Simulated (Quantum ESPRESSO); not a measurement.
# Band structure of AgI under strain

AgI in the cubic space group F4̄3m; a = 6.473 Å. An LDA calculation by Quantum ESPRESSO (a plane-wave cutoff of 544 eV and 8 × 8 × 8 k-points). Changes of the cell edges count from the unstrained cell. Each panel has its zero at its own valence-band top.

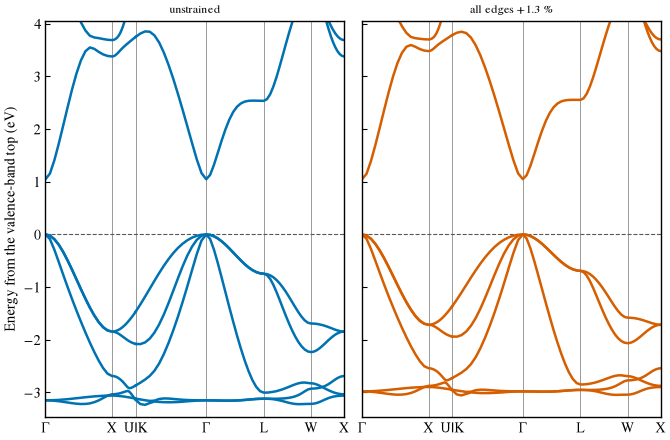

| cell | gap on the path (eV) | smallest vertical gap (eV) | valence top | conduction bottom |
| --- | --- | --- | --- | --- |
| unstrained | 1.05 | 1.05 | Γ | Γ |
| all edges +1.3 % | 1.05 | 1.05 | Γ | Γ |

The gap on this path changes by less than 0.01 eV. LDA as a rule gives too small a gap, so the measured one is probably larger. The run leaves out spin–orbit coupling, which for I splits and shifts bands noticeably.

Wall times in the study that this comes from, which may hold more runs than are used here (Quantum ESPRESSO's pw.x, LDA, AgI, 2 atoms, cutoff 544.2 eV), all on 4 MPI ranks of Intel Xeon Platinum 8488C (Sapphire Rapids), shared host:

| run | k-mesh | runs | wall time |
| --- | --- | --- | --- |
| SCF | 8×8×8 | 2 | 5.3 to 5.5 s each |
| bands at fixed density | – | 2 | 11 s each |

Each time is that of one step. Some steps read the files of earlier runs, which need not all be listed here.

[This study's Quantum ESPRESSO runs used version 7.5.]
